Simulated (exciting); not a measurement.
Two BSE runs for the Bi L₃ edge of BiF3, space group Fm-3m. Run A: exciting, all-electron LAPW+lo, LDA, exchange and screened direct term (singlet BSE), 4×4×4 shifted k points, 19 conduction bands, |G+q| up to 3 bohr⁻¹ (2 in the exchange term), full RPA screening with nempty = 41, Lorentzian half width 2.99 eV. Run B differs in one setting: k mesh, kernel cutoff, basis, band set, screening or width.

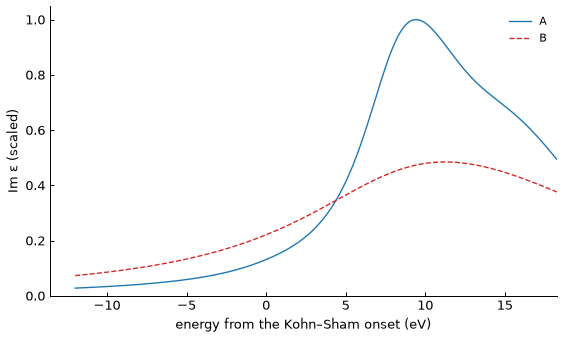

Energy from the Kohn–Sham onset, core level to the lowest empty state found on the meshes used; one zero for both, scaled to A's maximum.

**Question.** Which is the likeliest?

The half width (eV) from 2.99 to 8.97. Against run A the r.m.s. difference is 44 %. The highest maximum lies at 11.3 eV (0.48), against 9.4 eV (1.00). Only the width of each line changes; the area stays. A table step wider than the lines misses their tops. Other settings could leave a like mark; this is the change that was made.

Wall times in the study that this comes from, which may hold more runs than are used here (exciting, LDA, LAPW, BiF3, 4 atoms, k-mesh 4×4×4), on shared hosts:

| run | empty bands | hardware | runs | wall time |
| --- | --- | --- | --- | --- |
| SCF | – | 2 MPI ranks of Arm Neoverse V1 | 2 | 26 to 27 s each |
| core-level BSE | 19 | 2 MPI ranks of Arm Neoverse V1 | 1 | 24 min |
| core-level BSE, from stored matrix elements | 19 | 2 threads of Arm Neoverse V1 | 1 | 1.7 min |

Each time is that of one step. Some steps read the files of earlier runs, which need not all be listed here.

[Hosts, paths, dates, database ids (printed as entryN), source tags and the programs' standing remarks are cut or masked in the printed files.]
